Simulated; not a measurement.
# Bands, cutoff and cost in G0W0 for MgH2 (P4_2/mnm)

How do accuracy and time trade against each other in G0W0 on MgH2 (P4_2/mnm)?

Main program and level: unnamed code; G0W0 on PBE, plane waves, PAW.

### Step 1. Starting point

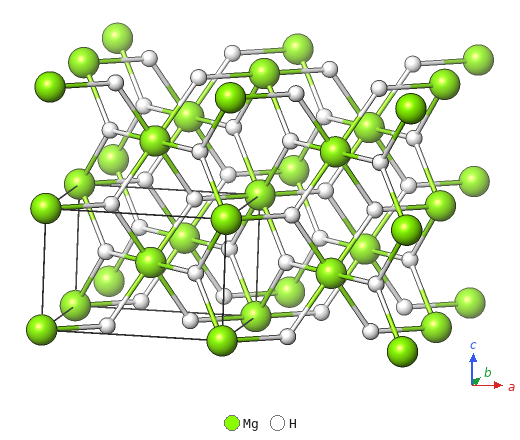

The cell as given, slightly off an axis (magnesium green, hydrogen white). 2×2×2 cells are drawn. Some periodic images of atoms are drawn too.

Coordinates:

```cif
data_structure
_symmetry_space_group_name_H-M 'P4_2/mnm'
_symmetry_Int_Tables_number 136
_cell_length_a 4.5168
_cell_length_b 4.5168
_cell_length_c 3.0205
_cell_angle_alpha 90.000
_cell_angle_beta 90.000
_cell_angle_gamma 90.000
_cell_volume 61.62
loop_
_atom_site_label
_atom_site_type_symbol
_atom_site_symmetry_multiplicity
_atom_site_Wyckoff_symbol
_atom_site_fract_x
_atom_site_fract_y
_atom_site_fract_z
_atom_site_occupancy
Mg1 Mg 2 a 0.00000 0.00000 0.00000 1
H1 H 4 f 0.30600 0.30600 0.00000 1
```

The cell and positions come from the Crystallography Open Database and are kept as given unless a step says otherwise. The default PAW set here is soft_2. Its files were made with PBE.

### Step 2. 65 empty bands, screening to 60 eV

G0W0 replaces the xc potential by the self-energy, built once from these orbitals. Only a window of levels is corrected, while the sums run over the empty bands that the input names.

File input.yaml:

```yaml
crystal:
  lattice:
    - [4.5168, 0.0, 0.0]
    - [0.0, 4.5168, 0.0]
    - [0.0, 0.0, 3.0205]
  atoms:
    - { symbol: Mg, position: [0.0, 0.0, 0.0] }
    - { symbol: Mg, position: [0.5, 0.5, 0.5] }
    - { symbol: H, position: [0.306, 0.306, 0.0] }
    - { symbol: H, position: [0.194, 0.806, 0.5] }
    - { symbol: H, position: [0.694, 0.694, 0.0] }
    - { symbol: H, position: [0.806, 0.194, 0.5] }
kpoints:
  mp_grid: { grid: [4, 4, 6] }
hamiltonian:
  xc: pbe
scf:
  occupations: { method: fixed }
gw:
  n_empty_bands: 65
  ecut_chi: 60
  qp_bands: [v2, c2]
  qp_kpoints: band_edges
  screening: { model: contour_deformation }
```

On the command line:

```
$ dft run input.yaml --threads 3 --pin off --max-ram 92160MiB --backend cuda --events-out ev --progress --plain --runs-dir out --devices 1 --max-vram 13GiB  # rebuilt from the run's record
```

Numbers of over 12 decimals in the logs are rounded to 6 here.

The program printed:

```text
GPUs: using 1 of 1 available (devices: 1).
Engine: dft, x86_64-unknown-linux-gnu
Pseudopotentials: kind: paw
Pseudopotential: Mg, paw, valence charge 10, recommended cutoff 420 eV (normal), Mg.paw
Pseudopotential: H, paw, valence charge 1, recommended cutoff 420 eV (normal), H.paw
Functional definition: PBE
  parameter kappa = 0.804
  parameter beta = 0.066725
  exchange = pbe_x(kappa = kappa, mu = beta*pi^2/3)
  correlation = pbe_c(beta = beta)
device memory: the entry about to start is reckoned to put 0.6 GiB on a device that reports 45.4 GiB free (of which the cap on the GPU budget leaves the run 13.0 GiB)
GPU FFT provider: cuFFT
GPU libraries: cuBLAS 13.8.2, cuFFT 12.4.0, cuSOLVER 12.3.4
Crystal: 6 atoms, lattice volume = 61.623 Å³
Basis set: ecut = 420 eV, 1195 PW (Γ)
Bands: 18, of which v1, the nominal top of the filled ones, is band 12 counted from 1 (11 counted from 0)
Symmetry: 16 space group operations
Space group: P42/mnm (ITA 136), of the structure as read, at distance tolerance 3.9e-5 Å
k-points: 24 of 96
Non-local potential: Mg, projectors of the file, l = 0: 3, l = 1: 2, l = 2: 1
Non-local potential: H, projectors of the file, l = 0: 2, l = 1: 1
PAW form: soft (Blöchl's): semilocal exchange-correlation on the pseudo side does not see the compensation charge
PAW one-centre angular grid: Mg, 110 points (default); XC on 64 Gauss nodes
PAW one-centre angular grid: H, 110 points (default); XC on 64 Gauss nodes
Initial density: superposition of atomic densities (neutral atoms: chi_scale 0, normalization atom), corrected by the library's trained network
Initial wavefunctions: pseudopotential atomic-orbital guess
GPU buffer pool allocated for 24576 grid points (all kernels)
GPU transforms: local potential and band sums: pruned to the plane-wave sphere, on 32×32×24
Functional: x = pbe(κ = 0.804, μ = 0.219515), c = pbe(β = 0.066725)
SCF iter   1: F=—  HF=-3912.183994 eV  |F-HF|=—  |Δ(HF+E_count)|=         —  Δρ=4.80e-4  dr2=6.55e-5  ethr=1.77e-3  ⟨swp⟩=4.0  Hψ=1911  notcnv=0  defer=81
preconditioner: auto → none  [insulator: Δε(μ)=3.904 eV  Ē_g=10.048 eV  n_scr=10 (ndim 8)  ℏωp=13.4 eV  f_vac=0.000  ε∞_Penn≈2.8]
SCF iter   2: F=—  HF=-3912.183805 eV  |F-HF|=—  |Δ(HF+E_count)|=   1.89e-4  Δρ=2.30e-4  dr2=1.02e-5  ethr=2.73e-7  ⟨swp⟩=2.0  Hψ=964  notcnv=0  defer=96
SCF iter   3: F=—  HF=-3912.183842 eV  |F-HF|=—  |Δ(HF+E_count)|=   3.66e-5  Δρ=1.05e-4  dr2=1.99e-6  ethr=4.24e-8  ⟨swp⟩=2.0  Hψ=683  notcnv=0  defer=96
iter 4 did not close the SCF: its close was put off for the readings that it lacked (scf_convergence_deferred on its scf_iter line)
SCF iter   4: F=-3912.183862 eV  HF=-3912.183862 eV  |F-HF|=9.83e-8  |Δ(HF+E_count)|=   2.00e-5  Δρ=1.93e-5  dr2=7.97e-8  ethr=8.29e-9  ⟨swp⟩=2.0  Hψ=696  notcnv=0  defer=96
iter 5 did not close the SCF: its close was put off for the readings that it lacked (scf_convergence_deferred on its scf_iter line)
SCF iter   5: F=-3912.183862 eV  HF=-3912.183862 eV  |F-HF|=2.27e-11  |Δ(HF+E_count)|=   1.56e-7  Δρ=1.51e-6  dr2=6.73e-10  ethr=3.32e-10  ⟨swp⟩=2.0  Hψ=696  notcnv=0  defer=96
SCF iter   6: F=-3912.183862 eV  HF=-3912.183862 eV  |F-HF|=8.23e-11  |Δ(HF+E_count)|=  3.90e-10  Δρ=4.60e-7  dr2=4.49e-11  ethr=2.81e-12  ⟨swp⟩=5.0  Hψ=1848  notcnv=0
SCF 1 converged in 6 iterations: F = -3912.183862 eV  dr2 = 4.49e-11
  greatest PAW one-centre occupation: 1.000 electrons in one spin orbital (limit 2), on the Mg atom at site 1 (counted from 0), in its partial waves of l = 0
device memory: the entry about to start is reckoned to put 0.7 GiB on a device that reports 45.3 GiB free (of which the cap on the GPU budget leaves the run 13.0 GiB)
NSCF: frozen V_eff on 24 k-points, pencils in batches of 32, up to order 72
the band table was solved once the SCF had ended and its energy, with any forces and stress, was formed, with the checks that follow a solve (2130 applications of the Hamiltonian). They found nothing against the state; the energy, forces and stress were not computed again (output.eigenvalues in the input reference)
device memory: the entry about to start is reckoned to put 1.7 GiB on a device that reports 45.4 GiB free (of which the cap on the GPU budget leaves the run 13.0 GiB)
NSCF: frozen V_eff on 24 k-points, pencils in batches of 32, up to order 328
G₀W₀ screening: q 1/24
[... further progress lines ...]
SCF converged after 6 iterations
Free energy (F): -3912.183862 eV
Harris-Foulkes:  -3912.183862 eV  (|F-HF|=8.23e-11)
Internal energy: -3912.183862 eV  (E = F + TS)
E sigma→0 (E₀):  -3912.183862 eV
Fermi energy:    1.741094 eV
--- Per-component energies (eV) ---
  E_band       = -753.004111
  E_kinetic    = 207.821253
  E_local      = -3454.356788  (includes V_loc(G=0)·N_el)
  E_nonlocal   = 195.967587
  E_hartree    = 1239.212938
  E_xc         = -95.017744
  E_vxc        = -122.628361  (∫ρ·V_xc dr)
  E_paw        = -586.670771  (= ΣΔE_a)
  E_vpaw       = -58.228039  (= ΣTr[D̂ρ^β])
  E_aug_tail   = -0.005291  (compensation charges beyond the density's cutoff)
  E_ewald      = -1419.135044
  E_smearing   = -0.000000  (= −TS)
  E_closure    = -0.000000  (closes the sum)
  Σ components = -3912.183862   (vs F -3912.183862, Δ=0.00e0)
--- Band table (eV; the first three rows and the last of 24) ---
  k-point 0: bands = [... 8 lower, -4.6184, 0.3701, 0.3701, 1.3015, 6.5359, 6.8850, 10.9142, 10.9142, ... 2 higher]
  k-point 1: bands = [... 8 lower, -4.2046, 0.6382, 0.6382, 1.2816, 6.9917, 6.9939, 9.9755, 11.0956, ... 2 higher]
  k-point 2: bands = [... 8 lower, -3.0080, 0.5701, 1.2943, 1.2943, 6.9063, 8.3585, 9.6414, 9.7365, ... 2 higher]
  k-point 23: bands = [... 8 lower, -0.0990, -0.0990, 0.8681, 0.8681, 5.6488, 5.6488, 5.9762, 5.9762, ... 2 higher]
--- G₀W₀: contour deformation, 6 samples at zero and on the imaginary axis and 1 off it, 96 q-points, 65 empty bands' worth ---
  eigenvalues of the whole cell's RPA ε∞ on this k-mesh (on a slab, of 1 + 4πα/V) = 3.6510, 3.6510, 3.6674; static W/v taken at q = 0 is 0.273489
  bands read: the sum over 77 bands ends inside a degenerate multiplet in 15 slots, whose members it reads at an even weight; the widest, k=1: bands 77 to 78 (counted from 1) at 1/2 each
  gw.qp_kpoints: band_edges: 17 of 24 stored k-points solved, in 1 pass; an edge of the gap read off the rows below is read off those points alone
    valence top: of the k-points left out ik 18 came nearest to being solved in a further pass, in band 12 (counted from 1, as in the quasiparticle table): it holds the edge there only if its correction is more favourable than any solved in that band by at least 0.741 eV; those differ by 0.167 eV
    conduction bottom: of the k-points left out ik 18 came nearest to being solved in a further pass, in band 13 (counted from 1, as in the quasiparticle table): it holds the edge there only if its correction is more favourable than any solved in that band by at least 0.664 eV; those differ by 0.470 eV
    ik  band        ε_KS         Σx   Σc(E_QP)       V_xc       Z   E_QP_lin       E_QP  E_QP is
     0    11      0.3701   -15.4083     2.9173   -11.2501  0.7559    -0.8996    -0.8709  root
     0    12      1.3015   -15.0589     2.4282   -11.5994  0.7687     0.2542     0.2702  root
     0    13      6.5359    -2.9013    -3.4682    -6.8195  0.8187     6.9881     6.9859  root
     0    14      6.8850    -5.9769    -3.4413   -10.2551  0.8039     7.7298     7.7219  root
     1    11      0.6382   -15.3542     2.8237   -11.3149  0.7595    -0.6034    -0.5773  root
     1    12      1.2816   -15.2431     2.5130   -11.6644  0.7677     0.1987     0.2160  root
     1    13      6.9917    -2.8152    -3.5424    -6.8209  0.8166     7.4574     7.4550  root
     1    14      6.9939    -5.9488    -3.5684   -10.3980  0.8050     7.8837     7.8747  root
     2    11      1.2943   -15.3130     2.6265   -11.5387  0.7670     0.1261     0.1466  root
     2    12      1.2943   -15.3130     2.6265   -11.5387  0.7670     0.1261     0.1466  root
     2    13      6.9063    -5.5586    -3.7641   -10.2086  0.8078     7.8016     7.7923  root
     2    14      8.3585    -2.5692    -3.7646    -6.8254  0.8083     8.8533     8.8501  root
     3    11      1.7215   -15.4027     2.5416   -11.7578  0.7708     0.6007     0.6183  root
     3    12      1.7215   -15.4027     2.5416   -11.7578  0.7708     0.6007     0.6183  root
     3    13      8.0419    -5.6102    -3.9286   -10.4588  0.7968     8.9741     8.9619  root
     3    14      8.0419    -5.6102    -3.9286   -10.4588  0.7968     8.9741     8.9619  root
     4    11      0.6370   -15.3598     2.8287   -11.3127  0.7595    -0.6076    -0.5814  root
     4    12      1.7411   -15.2722     2.4859   -11.7042  0.7716     0.6422     0.6590  root
     4    13      6.5380    -4.5844    -3.5016    -8.7598  0.8120     7.2168     7.2118  root
     4    14      8.2573    -3.9552    -3.7434    -8.3745  0.8022     8.9395     8.9332  root
     5    11      0.8745   -15.3318     2.7520   -11.3856  0.7624    -0.3436    -0.3197  root
     5    12      1.7230   -15.3244     2.5106   -11.7244  0.7713     0.6165     0.6336  root
     5    13      6.9621    -4.5316    -3.6006    -8.8337  0.8098     7.6694     7.6637  root
     5    14      8.5726    -4.1782    -3.7835    -8.6816  0.7993     9.2999     9.2925  root
[...]
19    11      0.8146   -14.8855     2.6655   -11.0589  0.7631    -0.3690    -0.3465  root
    19    12      0.8146   -14.8855     2.6655   -11.0589  0.7631    -0.3690    -0.3465  root
    19    13      6.0252    -4.8178    -3.4670    -8.9607  0.8104     6.7061     6.7011  root
    19    14      6.0252    -4.8178    -3.4670    -8.9607  0.8104     6.7061     6.7011  root
    23    11      0.8681   -15.0523     2.7393   -11.1148  0.7632    -0.3542    -0.3301  root
    23    12      0.8681   -15.0523     2.7393   -11.1148  0.7632    -0.3542    -0.3301  root
    23    13      5.6488    -5.2771    -3.4972    -9.5227  0.8119     6.4031     6.3972  root
    23    14      5.6488    -5.2771    -3.4972    -9.5227  0.8119     6.4031     6.3972  root
```

The job ended after 13 s (1 × NVIDIA H100 80GB HBM3 (shared by 6 runs) with 3 threads of AMD EPYC 7R13 (Zen 3), shared host; peak memory 1 GiB).

This step gave:

```
bands summed                                 : 77
RPA ε∞ on this mesh (eigenvalues)            : 3.651, 3.651, 3.667
plane waves in the screening matrix          : 67
q-points in the mesh                         : 96
G0W0 gap on the mesh                         : 5.738 eV
k of the valence top                         : 0, 0.25, 0
k of the conduction bottom                   : -0.5, -0.5, -0.5
starting gap on the mesh                     : 3.908 eV
Z at the valence top                         : 0.7716
Z at the conduction bottom                   : 0.8119
least direct G0W0 gap on the computed points : 6.549 eV
```

The gap on the mesh goes from 3.91 eV to 5.74 eV, a correction of +1.83 eV. Between the two edge states, bare exchange in place of the xc potential would open the gap by 7.81 eV, and correlation takes back 5.98 eV.

### Step 3. 183 empty bands, screening to 120 eV

Another rung: the empty bands reach about as high as the screening cutoff, so the two stay in balance.

input.yaml: that of step 2 with these lines changed.

```diff
@@ -19,4 +19,4 @@
 gw:
-  n_empty_bands: 65
-  ecut_chi: 60
+  n_empty_bands: 183
+  ecut_chi: 120
   qp_bands: [v2, c2]
```

The program printed:

```text
GPUs: using 1 of 1 available (devices: 1).
[...]
GPU FFT provider: cuFFT
GPU libraries: cuBLAS 13.8.2, cuFFT 12.4.0, cuSOLVER 12.3.4
Crystal: 6 atoms, lattice volume = 61.623 Å³
Basis set: ecut = 420 eV, 1195 PW (Γ)
Bands: 18, of which v1, the nominal top of the filled ones, is band 12 counted from 1 (11 counted from 0)
Symmetry: 16 space group operations
[...]
k-points: 24 of 96
[...]
GPU buffer pool allocated for 24576 grid points (all kernels)
[...]
SCF iter   1: F=—  HF=-3912.183994 eV  |F-HF|=—  |Δ(HF+E_count)|=         —  Δρ=4.80e-4  dr2=6.55e-5  ethr=1.77e-3  ⟨swp⟩=4.0  Hψ=1911  notcnv=0  defer=81
[...]
SCF iter   6: F=-3912.183862 eV  HF=-3912.183862 eV  |F-HF|=8.23e-11  |Δ(HF+E_count)|=  3.90e-10  Δρ=4.60e-7  dr2=4.49e-11  ethr=2.81e-12  ⟨swp⟩=5.0  Hψ=1848  notcnv=0
SCF 1 converged in 6 iterations: F = -3912.183862 eV  dr2 = 4.49e-11
[...]
NSCF: frozen V_eff on 24 k-points, pencils in batches of 32, up to order 72
[...]
NSCF: frozen V_eff on 24 k-points
G₀W₀ screening: q 1/24
[... further progress lines ...]
SCF converged after 6 iterations
Free energy (F): -3912.183862 eV
[...]
Internal energy: -3912.183862 eV  (E = F + TS)
E sigma→0 (E₀):  -3912.183862 eV
Fermi energy:    1.741094 eV
[...]
--- Band table (eV; the first three rows and the last of 24) ---
  k-point 0: bands = [... 8 lower, -4.6184, 0.3701, 0.3701, 1.3015, 6.5359, 6.8850, 10.9142, 10.9142, ... 2 higher]
  k-point 1: bands = [... 8 lower, -4.2046, 0.6382, 0.6382, 1.2816, 6.9917, 6.9939, 9.9755, 11.0956, ... 2 higher]
  k-point 2: bands = [... 8 lower, -3.0080, 0.5701, 1.2943, 1.2943, 6.9063, 8.3585, 9.6414, 9.7365, ... 2 higher]
  k-point 23: bands = [... 8 lower, -0.0990, -0.0990, 0.8681, 0.8681, 5.6488, 5.6488, 5.9762, 5.9762, ... 2 higher]
[...]
0    11      0.3701   -15.4083     2.6927   -11.2501  0.7524    -1.1366    -1.0955  root
     0    12      1.3015   -15.0589     2.1534   -11.5994  0.7647    -0.0309    -0.0045  root
     0    13      6.5359    -2.9013    -3.5498    -6.8195  0.8189     6.9058     6.9043  root
     0    14      6.8850    -5.9769    -3.6509   -10.2551  0.8022     7.5166     7.5123  root
     1    11      0.6382   -15.3542     2.5884   -11.3149  0.7557    -0.8508    -0.8127  root
     1    12      1.2816   -15.2431     2.2401   -11.6644  0.7636    -0.0851    -0.0570  root
     1    13      6.9917    -2.8152    -3.6256    -6.8209  0.8168     7.3734     7.3718  root
     1    14      6.9939    -5.9488    -3.7640   -10.3980  0.8038     7.6844     7.6791  root
[...]
23    11      0.8681   -15.0523     2.4881   -11.1148  0.7592    -0.6174    -0.5813  root
    23    12      0.8681   -15.0523     2.4881   -11.1148  0.7592    -0.6174    -0.5813  root
    23    13      5.6488    -5.2771    -3.6304    -9.5227  0.8117     6.2680     6.2640  root
    23    14      5.6488    -5.2771    -3.6304    -9.5227  0.8117     6.2680     6.2640  root
```

Wall time 22 s (1 × NVIDIA H100 80GB HBM3 (shared by 6 runs) with 3 threads); peak memory 1.2 GiB; 38 s of CPU time.

Numbers from this step:

```
bands summed                                 : 195
RPA ε∞ on this mesh (eigenvalues)            : 3.655, 3.655, 3.667
plane waves in the screening matrix          : 181
q-points in the mesh                         : 96
G0W0 gap on the mesh                         : 5.895 eV
k of the valence top                         : 0, 0.25, 0
k of the conduction bottom                   : -0.5, -0.5, -0.5
starting gap on the mesh                     : 3.908 eV
Z at the valence top                         : 0.7669
Z at the conduction bottom                   : 0.8117
least direct G0W0 gap on the computed points : 6.687 eV
```

Against the run with 4×4×6 mesh, 65 empty bands, screening to 60 eV, the gap moves by +0.16 eV.

### Step 4. 395 empty bands, screening to 200 eV

input.yaml: that of step 3 with these lines changed.

```diff
@@ -19,4 +19,4 @@
 gw:
-  n_empty_bands: 183
-  ecut_chi: 120
+  n_empty_bands: 395
+  ecut_chi: 200.0
   qp_bands: [v2, c2]
```

The program printed:

```text
GPUs: using 1 of 1 available (devices: 1).
[...]
GPU FFT provider: cuFFT
GPU libraries: cuBLAS 13.8.2, cuFFT 12.4.0, cuSOLVER 12.3.4
Crystal: 6 atoms, lattice volume = 61.623 Å³
Basis set: ecut = 420 eV, 1195 PW (Γ)
Bands: 18, of which v1, the nominal top of the filled ones, is band 12 counted from 1 (11 counted from 0)
Symmetry: 16 space group operations
[...]
k-points: 24 of 96
[...]
1    14      6.9939    -5.9488    -3.8143   -10.3980  0.8034     7.6333     7.6288  root
[...]
23    11      0.8681   -15.0523     2.3897   -11.1148  0.7583    -0.7214    -0.6797  root
    23    12      0.8681   -15.0523     2.3897   -11.1148  0.7583    -0.7214    -0.6797  root
    23    13      5.6488    -5.2771    -3.6550    -9.5227  0.8115     6.2430     6.2394  root
    23    14      5.6488    -5.2771    -3.6550    -9.5227  0.8115     6.2430     6.2394  root
[key lines of the parts left out:]
SCF converged after 6 iterations
Free energy (F): -3912.183862 eV
Fermi energy:    1.741094 eV
```

Elapsed: 29 s, on 1 × NVIDIA H100 80GB HBM3 (shared by 6 runs) with 3 threads; peak memory 1.7 GiB.

This step gave:

```yaml
bands_summed: 407
rpa_eps_infinity_on_this_mesh_eigenvalues: 3.655, 3.655, 3.667
plane_waves_in_the_screening_matrix: 391
g0w0_gap_on_the_mesh: 5.986 eV
k_of_the_valence_top: 0, 0.25, 0
k_of_the_conduction_bottom: -0.5, -0.5, -0.5
starting_gap_on_the_mesh: 3.908 eV
least_direct_g0w0_gap_on_the_computed_points: 6.766 eV
```

Against the run with 4×4×6 mesh, 183 empty bands, screening to 120 eV, the gap moves by +0.09 eV.

### Step 5. Changing the k mesh: 4×4×4 mesh, 183 empty bands, screening to 120 eV

A second mesh at equal bands and cutoff isolates the sampling error. Bands and cutoff differ from the step before, so it is read against an earlier run that matches them.

input.yaml: that of step 4 with these lines changed.

```diff
@@ -13,3 +13,3 @@
 kpoints:
-  mp_grid: { grid: [4, 4, 6] }
+  mp_grid: { grid: [4, 4, 4] }
 hamiltonian:
@@ -19,4 +19,4 @@
 gw:
-  n_empty_bands: 395
-  ecut_chi: 200.0
+  n_empty_bands: 183
+  ecut_chi: 120
   qp_bands: [v2, c2]
```

The program printed:

```text
GPUs: using 1 of 1 available (devices: 1).
[...]
GPU FFT provider: cuFFT
GPU libraries: cuBLAS 13.8.2, cuFFT 12.4.0, cuSOLVER 12.3.4
Crystal: 6 atoms, lattice volume = 61.623 Å³
Basis set: ecut = 420 eV, 1195 PW (Γ)
Bands: 18, of which v1, the nominal top of the filled ones, is band 12 counted from 1 (11 counted from 0)
Symmetry: 16 space group operations
[...]
k-points: 18 of 64
[...]
2    14      8.0420    -5.6114    -4.1110   -10.4590  0.7954     8.7862     8.7785  root
[...]
17    11      0.8682   -15.0739     2.5090   -11.1147  0.7586    -0.6185    -0.5819  root
    17    12      0.8682   -15.0739     2.5090   -11.1147  0.7586    -0.6185    -0.5819  root
    17    13      5.6489    -5.2612    -3.6474    -9.5228  0.8108     6.2669     6.2630  root
    17    14      5.6489    -5.2612    -3.6474    -9.5228  0.8108     6.2669     6.2630  root
[key lines of the parts left out:]
SCF converged after 6 iterations
Free energy (F): -3912.184572 eV
Fermi energy:    1.741235 eV
```

It took 13 s on 1 × NVIDIA H100 80GB HBM3 (shared by 6 runs) with 3 threads; peak memory 1.1 GiB; 20 s of CPU time.

Numbers from this step:

```
bands summed                                 : 195
RPA ε∞ on this mesh (eigenvalues)            : 3.650, 3.655, 3.655
plane waves in the screening matrix          : 181
G0W0 gap on the mesh                         : 5.892 eV
k of the valence top                         : 0, 0.25, 0
k of the conduction bottom                   : -0.5, -0.5, -0.5
starting gap on the mesh                     : 3.908 eV
least direct G0W0 gap on the computed points : 6.687 eV
```

Against the run with 4×4×6 mesh, 183 empty bands, screening to 120 eV, the gap moves by −0.003 eV.

(Part 1 of 2 ends here.)

[Paths, hosts, dates, memory and timing lines, banners, echoed tables and standing remarks are left out of the program output.]

[Logs are printed without paths, hosts, clocks, repeated set-up lines and the standing remarks that a program may print on its own settings, such as how far it seeks lower states.]

[Runs of the session that timed out or met a known fault of the program may be left out.]

[Cells called generated may have been cut or substituted from an entry of the Crystallography Open Database or the Materials Project.]

[Hosts, paths, dates, database ids (printed as entryN), source tags and the programs' standing remarks are cut or masked in the printed files.]
